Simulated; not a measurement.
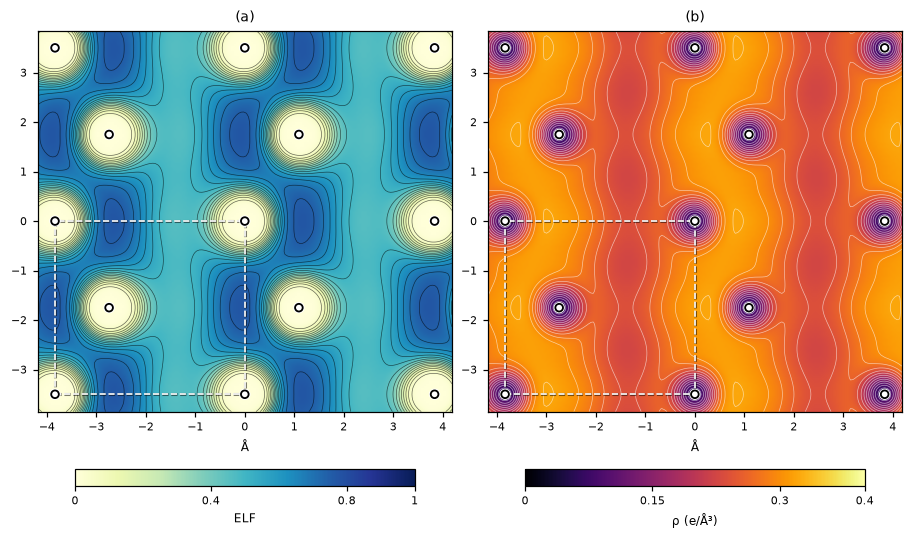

The picture shows: Be. (a) ELF; (b) valence pseudo-density on the (100) plane of the conventional cell. Circles mark the nuclei in the plane (Be).

Space group Cmcm; not relaxed (largest force 0.9 eV/Å).

Theory: DFT PBE+D3(BJ), scalar-relativistic, plane waves, PAW.

The density is the valence pseudo-density of a PAW calculation; it isn't the true density close to the nuclei.

```cif
data_structure
_symmetry_space_group_name_H-M 'P 1'
_symmetry_Int_Tables_number 1
_cell_length_a 2.2142
_cell_length_b 3.8351
_cell_length_c 3.5001
_cell_angle_alpha 90.000
_cell_angle_beta 90.000
_cell_angle_gamma 90.000
_cell_volume 29.72
loop_
_atom_site_label
_atom_site_type_symbol
_atom_site_fract_x
_atom_site_fract_y
_atom_site_fract_z
_atom_site_occupancy
Be1 Be 0.00000 0.35750 0.25000 1
Be2 Be 0.50000 0.85750 0.25000 1
Be3 Be 0.50000 0.14250 0.75000 1
Be4 Be 0.00000 0.64250 0.75000 1
```

### What do the fields say about this system?

The section cuts through Be sites. Be–Be (2.06 Å): ρ at the midpoint is about 0.32 e/Å³; the ELF peaks at about 0.65 between the atoms. Between the atoms the lowest density in this plane is 0.23 e/Å³. The ELF has a maximum of about 0.75 in the space between the atoms, on no atom or two-centre bond.

### Does the calculation make it a metal, or give it a gap?

It is metallic or semimetallic at this level of theory: no gap opens.

Run time: the PBE+D3(BJ) single point behind this (2 atoms in its input) took 11 s on one thread of Arm Neoverse V1. Launch command: `dft run input.yaml --threads 1 --pin off --max-ram 2048MiB --backend cpu --events-out ev --progress --plain --runs-dir out`. The host was shared with other jobs. The program was a development build.
